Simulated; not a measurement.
# Si (Imma): check of PAW against all-electron LAPW from a Python script

How well does PAW follow the all-electron answer for Si (Imma)? A script is to give a check of PAW against all-electron LAPW; the system is Si (Imma).

All numbers are computed with an electronic-structure code through its Python package. The levels of theory stand in the script.

## (1) The system

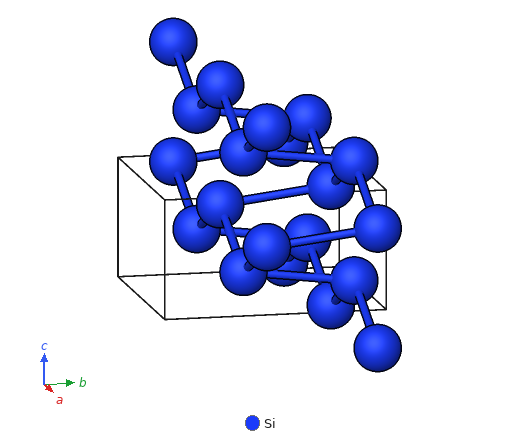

The starting structure, viewed slightly off an axis; silicon blue. 2×1×2 cells are drawn. The cell is the conventional one. Atoms on cell faces are repeated.

No structure file is read: the coordinates are typed or built in the script.

## (2) Script

si.py reads:

```python
# -*- coding: utf-8 -*-
"""Checking the PAW result for Si with LAPW."""

import dft as az
import numpy as np

SETTINGS = {
    "width_ev": 0.1,
    "xc": "PBEsol",
}


def count_gap(report):
    # lowest empty less highest filled band, counting bands; zero where they overlap
    return max(report.get("gap_by_band_count_ev") or 0.0, 0.0)


def main():
    vectors = np.array([
        [-2.251, 2.3685, 1.275],
        [2.251, -2.3685, 1.275],
        [2.251, 2.3685, -1.275],
    ])
    system = (
        az.Lattice.of(vectors)
        .atom("Si", [0.807, 0.057, 0.75])
        .atom("Si", [0.193, 0.943, 0.25])
    )

    calculation = system.calculation()
    calculation = calculation.kpoints(12, center="gamma")
    calculation = calculation.occupations(az.OccupationsMethod.FERMI_DIRAC, width=SETTINGS["width_ev"]).functional(SETTINGS["xc"])
    calculation = calculation.stress().forces()
    calculation = calculation.band_table()
    variants = {
        "PAW": calculation.pseudopotentials("paw"),
        "LAPW": calculation.pseudopotentials("all_electron", lapw=True),
    }
    # totals differ by the cores that each treatment holds, so compare what does not depend on them
    rows = []
    for label, variant in variants.items():
        report = variant.run(threads=1).report
        levels = np.array(report["eigenvalues_ev"][0]) - report["fermi_energy_ev"]
        print(label, "levels at the first k-point near E_F:", np.round(levels[np.abs(levels) < 5], 3))
        rows.append((label, report["n_electrons"], np.trace(report["stress_gpa"]) / 3, count_gap(report)))
    lines = [",".join(["treatment", "electrons in bands", "P GPa", "gap by band count eV"])] + [",".join(f"{v:.4f}" if isinstance(v, float) else str(v) for v in row) for row in rows]
    print("\n".join(lines))
    with open("paw_lapw.csv", "w") as handle:
        handle.write("\n".join(lines) + "\n")


if __name__ == "__main__":
    main()
```

## (3) What the engine is handed

The engine receives this input (first run):

```yaml
crystal:
  lattice:
    - [-2.251, 2.3685, 1.275]
    - [2.251, -2.3685, 1.275]
    - [2.251, 2.3685, -1.275]
  atoms:
    - { symbol: Si, position: [0.807, 0.057, 0.75] }
    - { symbol: Si, position: [0.193, 0.943, 0.25] }
kpoints:
  mp_grid:
    grid: [12, 12, 12]
    shift: [0.0, 0.0, 0.0]
hamiltonian:
  xc: pbesol
  pseudopotentials:
    kind: paw
scf:
  occupations:
    method: fermi_dirac
    width: 0.1
output:
  forces: true
  stress: true
  eigenvalues: true
```

## (4) The run

Command:

```bash
> python si.py
```

Standard output:

```text
DeckWarning: basis.ecutwfc = 420 eV, auto-derived from the records' recommended cutoffs: set by Si (normal level)
PAW levels at the first k-point near E_F: [-3.004 -2.518 -1.687  0.998]
LAPW levels at the first k-point near E_F: [-3.006 -2.52  -1.689  1.003]
treatment,electrons in bands,P GPa,gap by band count eV
PAW,8.0000,13.0017,0.0000
LAPW,24.0000,12.9681,0.0000
```

(Warnings from the package without file and line.)

It took 35 s on 1 thread of Arm Neoverse V1, shared host; peak memory 0.64 GiB.

## (5) What changed from run to run

The engine's inputs for the other runs:

Run 2, against run 1:

```diff
@@ -16 +16,2 @@
-    kind: paw
+    kind: all_electron
+    lapw: {}
```

## (6) The engine's runs

From the records of these 2 runs:

```csv
run,potentials,energy (eV/atom),pressure (GPa),SCF cycles,CPU time (s)
1,paw,-621.2605,13.00,6,4.9
2,all_electron,-7877.7300,12.97,6,30
```

Energies are free energies F = E - TS of the smeared occupations. Totals hang on method, basis and potentials, so only like runs compare.

## (7) Results

```
              quantity     value
         runs compared         2
difference in pressure  0.03 GPa
```

In words: PAW gives 13.002 GPa and LAPW 12.968 GPa, 0.034 GPa apart. They took 4.9 and 29.7 s of processor time. Notes:
- The computed bands are complete only to about 3.0 eV above the Fermi level.
- At these settings the cell as given stands under about 13 GPa, so it isn't at this functional's equilibrium volume.
- This isn't the structure that Si takes at ambient conditions.
- Pressure is positive in compression; the treatments may keep other shells as core, so totals and counts of electrons can differ.
